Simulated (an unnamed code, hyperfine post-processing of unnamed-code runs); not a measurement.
# 7Li NMR of paramagnetic LiMnPO4, part 2 of 2

Aim: the shifts that the unpaired electrons of Mn give to the NMR lines of 7Li, 31P and 17O in LiMnPO4 at 320 K.

DFT, r2SCAN, plane-wave PAW, default files, collinear spin, scalar-relativistic.

So far: Set-up; All moments parallel.

### Step 3. Spin flips

Above the ordering point the moments are not free: their couplings set the Weiss constant, which scales every shift. Reversing one ion measures these couplings, and shows at once how much of each shift that ion sends.

Input file input.yaml:

```yaml
crystal:
  lattice:
    - [5.3109171079, 0.0, 0.0]
    - [-2.655458554, 4.5993891329, 0.0]
    - [0.0, 0.0, 13.4487965]
  atoms:
    - { symbol: Mn, position: [0.5, 0.0, 0.0], spin: -4.1 }
    - { symbol: Mn, position: [0.5, 0.5, 0.3333333333], spin: 4.1 }
    - { symbol: Mn, position: [0.0, 0.5, 0.6666666667], spin: 4.1 }
    - { symbol: P, position: [0.5, 0.0, 0.5] }
    - { symbol: P, position: [0.5, 0.5, 0.8333333333] }
    - { symbol: P, position: [0.0, 0.5, 0.1666666667] }
    - { symbol: O, position: [0.7731854771, 0.1811960684, 0.5645837985] }
    - { symbol: O, position: [0.8188039316, 0.2268145229, 0.1020828681] }
    - { symbol: O, position: [0.7731854771, 0.5919894087, 0.7687495348] }
    - { symbol: O, position: [0.8188039316, 0.5919894087, 0.2312504652] }
    - { symbol: O, position: [0.4080105913, 0.2268145229, 0.8979171319] }
    - { symbol: O, position: [0.4080105913, 0.1811960684, 0.4354162015] }
    - { symbol: O, position: [0.5919894087, 0.7731854771, 0.8979171319] }
    - { symbol: O, position: [0.5919894087, 0.8188039316, 0.4354162015] }
    - { symbol: O, position: [0.2268145229, 0.4080105913, 0.7687495348] }
    - { symbol: O, position: [0.1811960684, 0.4080105913, 0.2312504652] }
    - { symbol: O, position: [0.2268145229, 0.8188039316, 0.5645837985] }
    - { symbol: O, position: [0.1811960684, 0.7731854771, 0.1020828681] }
    - { symbol: Li, position: [0.0, 0.0, 0.8333333333] }
    - { symbol: Li, position: [0.0, 0.0, 0.5] }
    - { symbol: Li, position: [0.0, 0.0, 0.1666666667] }
magnetization:
  spin_polarized: true
kpoints:
  mp_grid: { grid: [5, 5, 2] }
scf:
  lower_state_search: "off"
  occupations: { method: fermi_dirac, width: 0.02 }
hamiltonian:
  xc: r2scan
output:
  efg:
    contact_densities: true
    quadrupole_moments_barn: { Mn: 0.33, O: -0.02558, Li: -0.0401 }
  forces: false
```

On the command line:

```sh
> dft run input.yaml --threads 4 --pin off --max-ram 16384MiB --backend cpu --events-out ev --progress --plain --runs-dir out
```

Output:

```text
[a pick of lines, long numbers rounded; other set-up, energy and force rows are left out]
[...]
atom   1  Mn V_zz =    -4.416667   η = 0.5585   by run symmetry: allowed   C_q = -35.2422 MHz
[...]
atom   2  Mn V_zz =    -4.416558   η = 0.5583   by run symmetry: allowed   C_q = -35.2413 MHz
[...]
atom   3  Mn V_zz =    -4.416558   η = 0.5583   by run symmetry: allowed   C_q = -35.2413 MHz
[...]
atom   4  P  V_zz =    +0.749929   η = 0.8614   by run symmetry: allowed
[...]
atom   5  P  V_zz =    +0.747377   η = 0.8897   by run symmetry: allowed
[...]
atom   6  P  V_zz =    +0.747377   η = 0.8897   by run symmetry: allowed
[...]
atom   7  O  V_zz =    +9.760519   η = 0.1465   by run symmetry: allowed   C_q = -6.0371 MHz
[...]
atom   8  O  V_zz =    +9.756457   η = 0.1477   by run symmetry: allowed   C_q = -6.0346 MHz
[...]
atom   9  O  V_zz =    +9.756299   η = 0.1476   by run symmetry: allowed   C_q = -6.0345 MHz
[...]
atom  11  O  V_zz =    +9.756457   η = 0.1477   by run symmetry: allowed   C_q = -6.0346 MHz
[...]
atom  12  O  V_zz =    +9.760519   η = 0.1465   by run symmetry: allowed   C_q = -6.0371 MHz
[...]
atom  13  O  V_zz =    +9.756457   η = 0.1477   by run symmetry: allowed   C_q = -6.0346 MHz
[...]
atom  14  O  V_zz =    +9.760519   η = 0.1465   by run symmetry: allowed   C_q = -6.0371 MHz
[...]
atom  15  O  V_zz =    +9.756299   η = 0.1476   by run symmetry: allowed   C_q = -6.0345 MHz
[...]
atom  16  O  V_zz =    +9.756299   η = 0.1476   by run symmetry: allowed   C_q = -6.0345 MHz
[...]
atom  17  O  V_zz =    +9.760519   η = 0.1465   by run symmetry: allowed   C_q = -6.0371 MHz
[...]
atom  18  O  V_zz =    +9.756457   η = 0.1477   by run symmetry: allowed   C_q = -6.0346 MHz
[...]
atom  19  Li V_zz =    -0.184611   η = 0.0088   by run symmetry: allowed   C_q = +0.1790 MHz
[...]
atom  20  Li V_zz =    -0.184533   η = 0.0088   by run symmetry: allowed   C_q = +0.1789 MHz
[...]
atom  21  Li V_zz =    -0.184611   η = 0.0088   by run symmetry: allowed   C_q = +0.1790 MHz
[...]
```

It took 1.8 min on 4 threads of Arm Neoverse V1, shared host; peak memory 2.3 GiB.

The parallel state has -21445.4652 eV at zero smearing. Each flip reverses one ion with all its periodic images. It gives an energy and, by half the change of the contact field, the share of that set of ions in each shift at 320 K (ppm; atoms of one site can get unlike shares):

```csv
atom reversed,energy (eV),change (meV),Li,P,O
Mn1,-21445.4742,-9.1,-4.5 / 0.3,20 / 14800,50 / 1600 / 19700
```

In mean-field theory Θ = ΔE (S + 1) / (6 S k_B): Θ = -25 K. Couplings between an ion and its own images are missing, and in this cell images lie no farther than 1.2 times the shortest distance between magnetic ions, so couplings that may matter are lost and this Θ is not relied on. Θ = 0 is used for the shifts.

### Step 4. Cost against result

Spin transfer to the ligands hangs on how far the functional delocalises the open shell, so other levels show how much the fields depend on it.

Contact fields (T) with all moments parallel; times on 4 threads of Arm Neoverse V1, shared host. Each level takes the cutoff that its files ask for.

| level | moment (μB) | time | Li | P | O |
| --- | --- | --- | --- | --- | --- |
| r2SCAN | 15.00 | 79 s | -0.00175 | 6.06 | 4.37 |
| PBEsol +U Mn 5 eV | 15.00 | 24 s | 0.0167 | 4.62 | 2.16 |
| LDA +U Mn 3 eV | 15.00 | 27 s | 0.0160 | 5.06 | 2.50 |

### Step 5. From fields to shifts

The shift is δ = B · g μB (S + 1) / (3 k_B (T − Θ)) with g = 2; at 320 K and Θ = 0 K one tesla gives 4898 ppm. The anisotropy is a sum over point dipoles on the Mn ions, scaled alike; on atoms bound to Mn, spin in their own p shell adds an anisotropy that this leaves out.

| site | nucleus | δ_iso (ppm) | with the calculated Θ | reduced anisotropy (ppm) | asymmetry |
| --- | --- | --- | --- | --- | --- |
| Li | 7Li | -8.6 | -8.0 | -778 | 0.15 |
| P | 31P | 29700 | 27600 | -788 | 0.13 |
| O | 17O | 21400 | 19900 | 5000 | 0.06 |

The reduced anisotropy is δ_zz − δ_iso, with zz the principal value farthest from δ_iso. The Weiss constant adds its own doubt: exchange couplings from semilocal functionals can miss even their sign, and a Θ lower by 100 K would lower every shift by 24 %.

7Li MAS at 9.4 T (155.6 MHz), 20 kHz, 320 K; contact and dipolar shift alone, no orbital or quadrupolar part; lines under 1.5 % of the strongest are left out. Lines of the NMR spectrum (strongest = 100):

```
position (ppm)      label  intensity
        -908.6      Li -7        2.5
        -780.0      Li -6        7.9
        -651.5      Li -5         18
        -522.9      Li -4         33
        -394.3      Li -3         29
        -265.7      Li -2         37
        -137.2      Li -1         20
          -8.6  Li centre         38
         120.0      Li +1         62
         248.6      Li +2        100
         377.1      Li +3         50
         505.7      Li +4         11
         634.3      Li +5        2.6
```

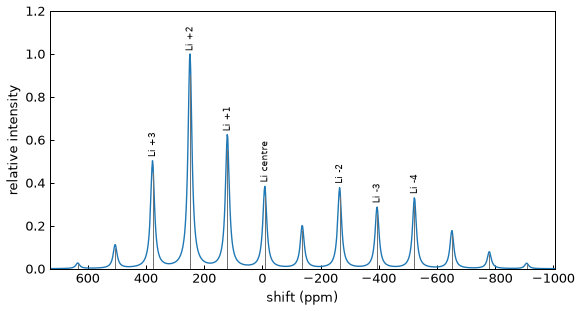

The NMR spectrum, broadened with Lorentzians of width 16 ppm; bars mark the lines.

31P MAS at 9.4 T (162.2 MHz), 20 kHz, 320 K; contact and dipolar shift alone, no orbital or quadrupolar part; lines under 1.5 % of the strongest are left out. NMR lines, with heights relative to the strongest:

```
position (ppm)     label  intensity
       28820.8      P -7        3.8
       28944.1      P -6         11
       29067.4      P -5         21
       29190.8      P -4         35
       29314.1      P -3         25
       29437.4      P -2         36
       29560.7      P -1         25
       29684.1  P centre         32
       29807.4      P +1         58
       29930.7      P +2        100
       30054.1      P +3         61
       30177.4      P +4         15
       30300.7      P +5        3.3
```

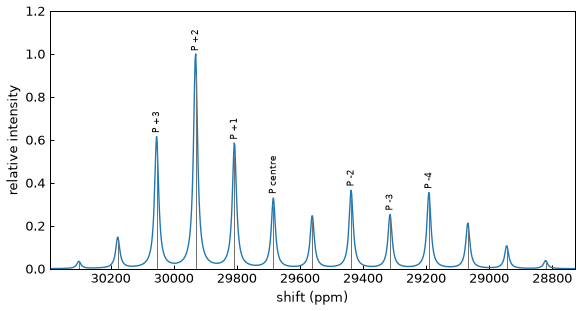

The NMR spectrum, broadened with Lorentzians of width 15 ppm; bars mark the lines.

### Step 6. What came out

| Item | Value |
| --- | --- |
| spin of Mn | 2.50 |
| Weiss constant, mean field (rough, not used) | -25 K |
| 7Li contact shift at 320 K, Θ = 0 K | -8.6 ppm |
| 31P contact shift at 320 K, Θ = 0 K | 29700 ppm |
| 17O contact shift at 320 K, Θ = 0 K | 21400 ppm |

In words: At 320 K the Mn moments shift 7Li on Li by -8.6 ppm, 31P on P by 29700 ppm and 17O on O by 21400 ppm, scaled with a pure Curie law. No measured Weiss constant is at hand, and the one from single flips is too rough to scale with, so the shifts are given for a pure Curie law; each 30 K of Θ would move them by about 9 %. The flip reverses only 4 of the 10 nearest couplings; if all are alike and farther ones are small, Θ would be near -61 K, and at 320 K every shift would be 0.84 times the value at Θ = 0. The calculated Θ of -25 K would multiply them by 0.93. Over the levels shown that keep the moment, the field at Li runs from -0.00175 T (r2SCAN) to 0.0167 T (PBEsol +U Mn 5 eV); among the sites in the table it changes sign at Li. On Li the levels differ even in sign, so neither size nor sign of that shift is settled. 1 further run of this session (trial settings, or flips that did not finish) is not shown. The shift of Li is negative: the spin density at the nucleus is opposite to the Mn moments, the mark of spin polarisation outweighing delocalisation. All this holds only well above the ordering temperature and the strongest exchange, neither of which is computed. The orbital (chemical) shift and the pseudocontact shift from g anisotropy are not included. For anions bound to the magnetic ion the point-dipole anisotropy lacks the spin in their own p orbitals, and their lines are broad and relax fast. The dipole sum is for a spherical crystallite; bulk susceptibility, which broadens real lines, and quadrupolar couplings are left out.

[Logs are printed without paths, hosts, clocks, repeated set-up lines and the standing remarks that a program may print on its own settings, such as how far it seeks lower states.]

[Hosts, paths, dates, database ids (printed as entryN), source tags and the programs' standing remarks are cut or masked in the printed files.]
